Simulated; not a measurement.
# Relaxation around Nb on the Si site in Si₃N₄

Nb on the Si site in Si₃N₄, a crystal with space group P6₃/m: charge state −1, in a supercell of 126 atoms whose total spin moment was set to 2 μB. The atoms were relaxed with PBEsol.

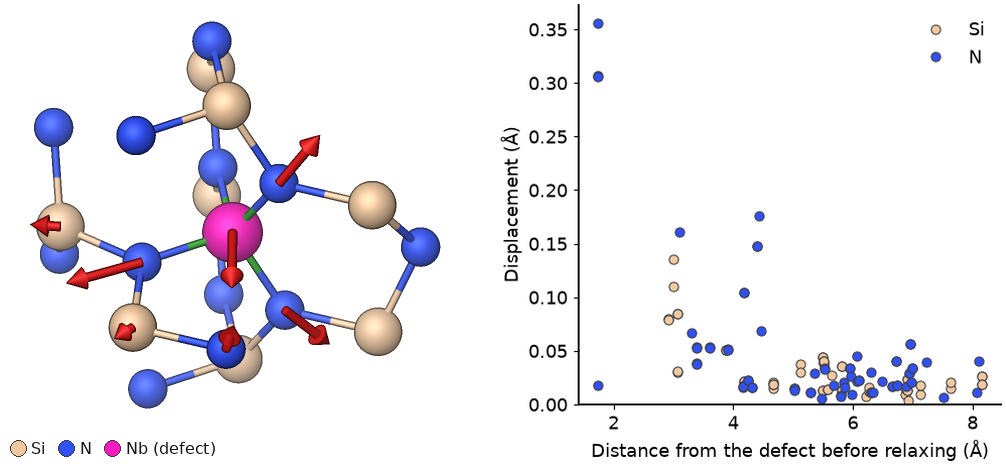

Left: the surroundings of the defect before relaxing, with arrows 4 times as long as the displacements. Right: how far each other atom moves.

The nearest neighbours of the Nb atom are four N. Their distance from it grows from 1.74 to 2.02 Å on average. They don't all do so alike: afterwards they lie between 1.96 and 2.13 Å away. Nb itself leaves the site's centre by 0.37 Å. The largest displacement of another atom is 0.36 Å; beyond 4.4 Å, half the shortest distance between a defect and its periodic image, no atom moves by more than 0.18 Å.

Run time: 8.6 min on 4 threads of Arm Neoverse V1, shared host (relaxation of atoms, PBEsol, spin-polarised, NbSi53N72, 126 atoms, charge -1, k-mesh 1×1×1, cutoff 420 eV).
